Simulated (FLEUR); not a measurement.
# YbRh2: parallel and opposed starts

Does YbRh2 prefer parallel or opposed moments?

Program: FLEUR MaX-R8.1. Level of theory: PBE with U = 6.7 eV, J = 0.7 eV on Yb f; all-electron FLAPW, Dirac cores, scalar-relativistic bands. Results are calculated unless marked as measured.

## Step 1: Set-up

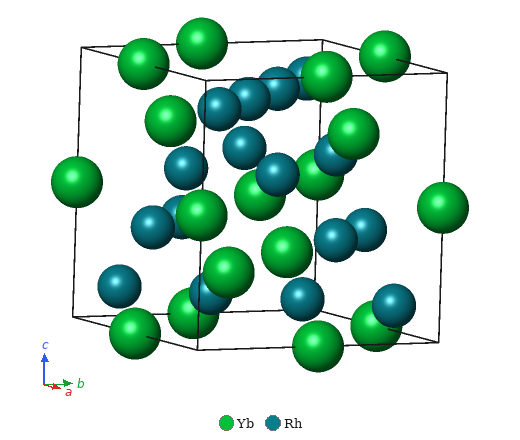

The cell as given, slightly off an axis (ytterbium green, rhodium blue). This picture shows the conventional cell, with its axes. Some periodic images of atoms are drawn too.

As a file:

```cif
data_structure
_symmetry_space_group_name_H-M 'P 1'
_symmetry_Int_Tables_number 1
_cell_length_a 5.2552
_cell_length_b 5.2552
_cell_length_c 5.2552
_cell_angle_alpha 60.000
_cell_angle_beta 60.000
_cell_angle_gamma 60.000
_cell_volume 102.63
loop_
_atom_site_label
_atom_site_type_symbol
_atom_site_fract_x
_atom_site_fract_y
_atom_site_fract_z
_atom_site_occupancy
Yb1 Yb 0.00000 0.00000 0.00000 1
Yb2 Yb 0.25000 0.25000 0.25000 1
Rh3 Rh 0.62500 0.62500 0.62500 1
Rh4 Rh 0.12500 0.62500 0.62500 1
Rh5 Rh 0.62500 0.62500 0.12500 1
Rh6 Rh 0.62500 0.12500 0.62500 1
```

## Step 2: Order 1, typed as ferro ++

The parallel start comes first: it shows whether parallel moments hold. The U counters the self-interaction that shrinks the moments of a localised shell.

The file n_mmp_mat seeds the f occupations with whole cubic orbitals by Hund's first rule, so that the U acts from the first pass. inpgen writes inp.xml from crystal.txt; cutoffs, mixing, functional, smearing and local orbitals are then set in the file. The k list default-1 (kpts.xml, not shown) is a Γ-centred 6×6×6 mesh; where the ranks do not divide the number of points, some are split in two of half the weight.

inp.xml

```
<?xml version="1.0" encoding="UTF-8" standalone="no"?>
<fleurInput fleurInputVersion="0.39">
   <comment>
      YbRh2
   </comment>
   <calculationSetup>
      <cutoffs Kmax="3.6" Gmax="10.8" GmaxXC="10.8" numbands="0"/>
      <scfLoop itmax="130" minDistance="0.0001" maxIterBroyd="15" imix="Anderson" alpha="0.05" precondParam="0.0" spinf="2.0" sdNocoIR="T"/>
      <coreElectrons ctail="T" frcor="F" kcrel="0" coretail_lmax="0"/>
      <xcFunctional name="pbe" relativisticCorrections="F"/>
      <magnetism jspins="2"/>
      <soc l_soc="F" theta="0.0" phi="0.0" spav="F"/>
      <expertModes spex="0" secvar="F"/>
      <geometryOptimization l_f="F" forcealpha="1.0" forcemix="BFGS" epsdisp="0.00001" epsforce="0.00001"/>
      <ldaU l_linMix="F" mixParam="0.05" spinf="1.0"/>
   </calculationSetup>
   <cell>
      <bzIntegration valenceElectrons="108.0" mode="hist" fermiSmearingEnergy="0.00183747">
         <kPointListSelection listName="default-1"/>
         <xi:include xmlns:xi="http://www.w3.org/2001/XInclude" href="kpts.xml"> </xi:include>
      </bzIntegration>
      <xi:include xmlns:xi="http://www.w3.org/2001/XInclude" href="sym.xml"> </xi:include>
      <bulkLattice scale="1.0">
         <bravaisMatrix>
            <row-1>    0.0000000000000000     7.0222222790136000     7.0222222790136000</row-1>
            <row-2>    7.0222222790136000     0.0000000000000000     7.0222222790136000</row-2>
            <row-3>    7.0222222790136000     7.0222222790136000     0.0000000000000000</row-3>
         </bravaisMatrix>
      </bulkLattice>
   </cell>
   <atomSpecies>
      <species name="Ytterbium 1.001" element="Yb" atomicNumber="70">
         <mtSphere radius="2.8" gridPoints="925" logIncrement="0.014"/>
         <atomicCutoffs lmax="10" lnonsphr="8"/>
         <electronConfig flipSpins="F">
            <coreConfig>(1s1/2) (2s1/2) (2p1/2) (2p3/2) (3s1/2) (3p1/2) (3p3/2) (4s1/2) (3d3/2) (3d5/2) (4p1/2) (4p3/2) (4d3/2) (4d5/2)</coreConfig>
            <valenceConfig>(5s1/2) (5p1/2) (5p3/2) (6s1/2) (4f5/2) (4f7/2)</valenceConfig>
         </electronConfig>
         <energyParameters s="6" p="6" d="5" f="4"/>
         <ldaU l="3" U="6.7" J="0.7" l_amf="F"/>
         <lo type="SCLO" l="0" n="5" eDeriv="0"/>
         <lo type="SCLO" l="1" n="5" eDeriv="0"/>
      </species>
      <species name="Rhodium (Rh)" element="Rh" atomicNumber="45">
         <mtSphere radius="2.42" gridPoints="801" logIncrement="0.016"/>
         <atomicCutoffs lmax="10" lnonsphr="8"/>
         <electronConfig flipSpins="F">
            <coreConfig>(1s1/2) (2s1/2) (2p1/2) (2p3/2) (3s1/2) (3p1/2) (3p3/2) (4s1/2) (3d3/2) (3d5/2)</coreConfig>
            <valenceConfig>(4p1/2) (4p3/2) (5s1/2) (4d3/2) (4d5/2)</valenceConfig>
            <stateOccupation state="(5s1/2)" spinUp="0.500000" spinDown="0.500000"/>
            <stateOccupation state="(4d3/2)" spinUp="1.600000" spinDown="1.600000"/>
            <stateOccupation state="(4d5/2)" spinUp="2.400000" spinDown="2.400000"/>
         </electronConfig>
         <energyParameters s="5" p="5" d="4" f="4"/>
         <lo type="SCLO" l="1" n="4" eDeriv="0"/>
      </species>
   </atomSpecies>
   <atomGroups>
      <atomGroup species="Ytterbium 1.001">
         <relPos label="                   1">-1.000/8.000 -1.000/8.000 -1.000/8.000</relPos>
         <relPos label="                   2">1.000/8.000 1.000/8.000 1.000/8.000</relPos>
         <force calculate="T" relaxXYZ="TTT"/>
      </atomGroup>
      <atomGroup species="Rhodium (Rh)">
         <relPos label="                   3">1.000/2.000 1.000/2.000 1.000/2.000</relPos>
         <relPos label="                   4">.0000000000 1.000/2.000 1.000/2.000</relPos>
         <relPos label="                   5">1.000/2.000 1.000/2.000 .0000000000</relPos>
         <relPos label="                   6">1.000/2.000 .0000000000 1.000/2.000</relPos>
         <force calculate="T" relaxXYZ="TTT"/>
      </atomGroup>
   </atomGroups>
   <output dos="F" band="F" slice="F">
      <bandDOS minEnergy="-.5*Htr" maxEnergy="0.5*Htr" sigma="0.015" storeEVData="T"/>
      <plotting iplot="0" polar="F">
         <plot TwoD="T" vec1="  1.0  0.0  0.0" vec2="  0.0  1.0  0.0" vec3="  0.0  0.0  1.0" zero="  0.0  0.0  0.0" file="plot"/>
      </plotting>
      <moessbauerParams electricFieldGradient="F" isomerShift="F" coreHyperfine="F" valenceHyperfine="F"/>
   </output>
</fleurInput>
```

crystal.txt

```
YbRh2
&input film=F cartesian=F /
0.00000000000  3.71600000000  3.71600000000
3.71600000000  0.00000000000  3.71600000000
3.71600000000  3.71600000000  0.00000000000
1.8897261246
1.0 1.0 1.0

6
70 0.00000000000  0.00000000000  0.00000000000 : 1.001
70 0.25000000000  0.25000000000  0.25000000000 : 1.001
45 0.62500000000  0.62500000000  0.62500000000
45 0.12500000000  0.62500000000  0.62500000000
45 0.62500000000  0.62500000000  0.12500000000
45 0.62500000000  0.12500000000  0.62500000000

&kpt div1=6 div2=6 div3=6 gamma=T /
```

Command:

```console
OMP_NUM_THREADS=1 inpgen -f crystal.txt > inpgen.log  # inp.xml is then edited as shown
OMP_NUM_THREADS=1 mpirun -n 4 fleur_MPI > fleur.log
```

Output:

```text
Welcome to FLEUR        (www.flapw.de)
      MaX-Release 8.1          (www.max-centre.eu)

 ========== k-point set info ==========
 Selected k-point list: default-1
 k-point list type: mesh
 6 x 6 x 6
 Number of k points: 16

 ------------Calculation Setup---------------------------
 Number of MPI-tasks      :            4
 Number of PE/node        :            4
 Number of OMP-threads    :            1
 k-points in parallel     :            4
 pe's per k-point         :            1
 No of k-point loops      :            4
 Eigenvalue solver        :       lapack
 Number of basis functions:          604
 Approximate size of matrices (H+S) per k-point:         0.005 GB
 --------------------------------------------------------
 Iteration:     1   Distance:      60.72777280 me/bohr^3
 Iteration:     2   Distance:      40.04178602 me/bohr^3
 Iteration:     3   Distance:      37.63378644 me/bohr^3
 Iteration:     4   Distance:      50.64376078 me/bohr^3
 Iteration:     5   Distance:      35.74906199 me/bohr^3
 Iteration:     6   Distance:      49.27018980 me/bohr^3
 Iteration:     7   Distance:      28.43275208 me/bohr^3
 Iteration:     8   Distance:      27.08028354 me/bohr^3
 Iteration:     9   Distance:       8.82366619 me/bohr^3
 Iteration:    10   Distance:       9.81577878 me/bohr^3
[... 23 iterations left out ...]
 Iteration:    34   Distance:       0.01252833 me/bohr^3
 Iteration:    35   Distance:       0.01201692 me/bohr^3
 Iteration:    36   Distance:       0.01312516 me/bohr^3
 Iteration:    37   Distance:       0.01263509 me/bohr^3
 Iteration:    38   Distance:       0.00406334 me/bohr^3
 Iteration:    39   Distance:       0.00064077 me/bohr^3
 Iteration:    40   Distance:       0.00092097 me/bohr^3
 Iteration:    41   Distance:       0.00012590 me/bohr^3
 Iteration:    42   Distance:       0.00011106 me/bohr^3
 Iteration:    43   Distance:       0.00008956 me/bohr^3

 ********************************************************************
 Run finished successfully
 Stop message:
   all done
 ********************************************************************

--- out.xml (last complete iteration) ---
<iteration numberForCurrentRun="   43" overallNumber="   43">
         [... left out ...]
         <bandgap value="0.0000072539" units="eV"/>
         <sumValenceSingleParticleEnergies value="-20.1781533815" units="Htr"/>
         <FermiEnergy value="0.3820556250" units="Htr"/>
         <valenceDensity>
            <mtCharges spin="1">
               <mtCharge atomType="1" total="11.3254938" s="1.1226226" p="3.0364399" d="0.2575281" f="6.9016299"/>
               <mtCharge atomType="2" total="6.8338598" s="0.2040541" p="3.1168428" d="3.4893370" f="0.0179936"/>
            </mtCharges>
            <mtCharges spin="2">
               <mtCharge atomType="1" total="11.3254913" s="1.1226228" p="3.0364400" d="0.2575287" f="6.9016265"/>
               <mtCharge atomType="2" total="6.8338475" s="0.2040540" p="3.1168427" d="3.4893249" f="0.0179935"/>
            </mtCharges>
            <spinDependentCharge spin="1" total="54.0000269" interstitial="4.0136001" mtSpheres="49.9864269"/>
            <spinDependentCharge spin="2" total="53.9999731" interstitial="4.0136005" mtSpheres="49.9863725"/>
            <totalCharge value="108.0000000000"/>
         </valenceDensity>
         [... left out ...]
         <allElectronCharges>
            <spinDependentCharge spin="1" total="160.0000269" interstitial="4.0185596" mtSpheres="155.9814673"/>
            <spinDependentCharge spin="2" total="159.9999730" interstitial="4.0185601" mtSpheres="155.9814130"/>
            <totalCharge value="319.9999999328"/>
         </allElectronCharges>
         <magneticMomentsInMTSpheres units="muBohr">
            <globalMagMoment atomType="1" vec="0.00000   0.00000   0.00000"/>
            <localMagMoment atomType="1" vec="0.00000   0.00000   0.00000"/>
            <globalMagMoment atomType="2" vec="0.00000   0.00000   0.00001"/>
            <localMagMoment atomType="2" vec="0.00000   0.00000   0.00001"/>
         </magneticMomentsInMTSpheres>
         <moessbauerParams unitsHFF="kG" unitsIS="e/bohr^3" unitsEFG="Htr/bohr^2">
         </moessbauerParams>
         <totalEnergy value="   -47292.9768544045" units="Htr">
            <sumOfEigenvalues value="   -28598.3298849364">
               <coreElectrons value="-28578.1517315549"/>
               <valenceElectrons value="-20.1781533815"/>
            </sumOfEigenvalues>
            <densityCoulombPotentialIntegral value="-78332.8014304629"/>
            <densityEffectivePotentialIntegral value="-79829.0598382716"/>
            <chargeDenXCDenIntegral value="-1145.5770568711"/>
            <FockExchangeEnergyValence value="0.0000000000"/>
            <FockExchangeEnergyCore value="0.0000000000"/>
            <atomTypeDependentContributions atomType="1">
               <electronNucleiInteractionDifferentMTs value="34937.4194819990"/>
               <MadelungTerm value="-60.2443199710"/>
            </atomTypeDependentContributions>
            <atomTypeDependentContributions atomType="2">
               <electronNucleiInteractionDifferentMTs value="23134.3934091218"/>
               <MadelungTerm value="-82.6726357545"/>
            </atomTypeDependentContributions>
            <dftUCorrection value="-3.0008112092"/>
            <tkbTimesEntropy value="0.0029642361"/>
            <freeEnergy value="-47292.9798186406"/>
            <extrapolationTo0K value="-47292.9783365225"/>
         </totalEnergy>
         <ldaUDensityMatrix>
            <densityMatrixFor spin="1" atomType="1" uIndex="1" l="3" U="6.70000000" J="0.70000000">
               (+0.98485,+0.00000) (+0.00000,+0.00000) (+0.00000,+0.00000) (+0.00000,+0.00000) (-0.00269,+0.00000) (+0.00000,+0.00000) (+0.00000,+0.00000)
               (+0.00000,+0.00000) (+0.98835,+0.00000) (+0.00000,+0.00000) (+0.00000,+0.00000) (+0.00000,+0.00000) (-0.00002,+0.00000) (+0.00000,+0.00000)
               (+0.00000,+0.00000) (+0.00000,+0.00000) (+0.98624,+0.00000) (+0.00000,+0.00000) (+0.00000,+0.00000) (+0.00000,+0.00000) (-0.00269,+0.00000)
               (+0.00000,+0.00000) (+0.00000,+0.00000) (+0.00000,+0.00000) (+0.98276,+0.00000) (+0.00000,+0.00000) (+0.00000,+0.00000) (+0.00000,+0.00000)
               (-0.00269,+0.00000) (+0.00000,+0.00000) (+0.00000,+0.00000) (+0.00000,+0.00000) (+0.98624,+0.00000) (+0.00000,+0.00000) (+0.00000,+0.00000)
               (+0.00000,+0.00000) (-0.00002,+0.00000) (+0.00000,+0.00000) (+0.00000,+0.00000) (+0.00000,+0.00000) (+0.98835,+0.00000) (+0.00000,+0.00000)
               (+0.00000,+0.00000) (+0.00000,+0.00000) (-0.00269,+0.00000) (+0.00000,+0.00000) (+0.00000,+0.00000) (+0.00000,+0.00000) (+0.98485,+0.00000)
            </densityMatrixFor>
            <densityMatrixFor spin="2" atomType="1" uIndex="1" l="3" U="6.70000000" J="0.70000000">
               (+0.98485,+0.00000) (+0.00000,+0.00000) (+0.00000,+0.00000) (+0.00000,+0.00000) (-0.00269,+0.00000) (+0.00000,+0.00000) (+0.00000,+0.00000)
               (+0.00000,+0.00000) (+0.98835,+0.00000) (+0.00000,+0.00000) (+0.00000,+0.00000) (+0.00000,+0.00000) (-0.00002,+0.00000) (+0.00000,+0.00000)
               (+0.00000,+0.00000) (+0.00000,+0.00000) (+0.98624,+0.00000) (+0.00000,+0.00000) (+0.00000,+0.00000) (+0.00000,+0.00000) (-0.00269,+0.00000)
               (+0.00000,+0.00000) (+0.00000,+0.00000) (+0.00000,+0.00000) (+0.98276,+0.00000) (+0.00000,+0.00000) (+0.00000,+0.00000) (+0.00000,+0.00000)
               (-0.00269,+0.00000) (+0.00000,+0.00000) (+0.00000,+0.00000) (+0.00000,+0.00000) (+0.98624,+0.00000) (+0.00000,+0.00000) (+0.00000,+0.00000)
               (+0.00000,+0.00000) (-0.00002,+0.00000) (+0.00000,+0.00000) (+0.00000,+0.00000) (+0.00000,+0.00000) (+0.98835,+0.00000) (+0.00000,+0.00000)
               (+0.00000,+0.00000) (+0.00000,+0.00000) (-0.00269,+0.00000) (+0.00000,+0.00000) (+0.00000,+0.00000) (+0.00000,+0.00000) (+0.98485,+0.00000)
            </densityMatrixFor>
         </ldaUDensityMatrix>
         <ldaUDensityMatrixConvergence>
            <distance spin="1" distance="0.000003"/>
            <distance spin="2" distance="0.000001"/>
         </ldaUDensityMatrixConvergence>
         <densityConvergence units="me/bohr^3">
            <chargeDensity spin="1" distance="0.0000784975"/>
            <chargeDensity spin="2" distance="0.0000187764"/>
            <overallChargeDensity distance="0.0000707710"/>
            <spinDensity distance="0.0000895560"/>
         </densityConvergence>
      </iteration>
```

Elapsed: 91 s, on 4 MPI ranks of Intel Xeon Platinum 8375C at 2.90GHz (Ice Lake), shared host; peak memory 0.33 GiB; 6 min of CPU time.

The spin moment in the muffin-tin sphere vanishes on all atoms.

This step gave:

```
free energy                                                       : -1286907.5406 eV
program's band gap on this mesh (in a metal only a level spacing) : 7.25e-6 eV
final state                                                       : non-magnetic
```

The moments were lost under the U: either the shell is closed or low-spin here, or a magnetic state was missed.

After 43 cycles the seed has died away: no moment is left.

[end of part 1 of 2]

[Logs and program files are shortened in this print: banners, set-up blocks, solver, clock and traceback lines can be left out without a mark of their own.]

[Logs are printed without paths, hosts, clocks, repeated set-up lines and the standing remarks that a program may print on its own settings, such as how far it seeks lower states.]

[Hosts, paths, dates, database ids (printed as entryN), source tags and the programs' standing remarks are cut or masked in the printed files.]

[Where a cell is said to come from a database of computed structures, the database is the Materials Project.]
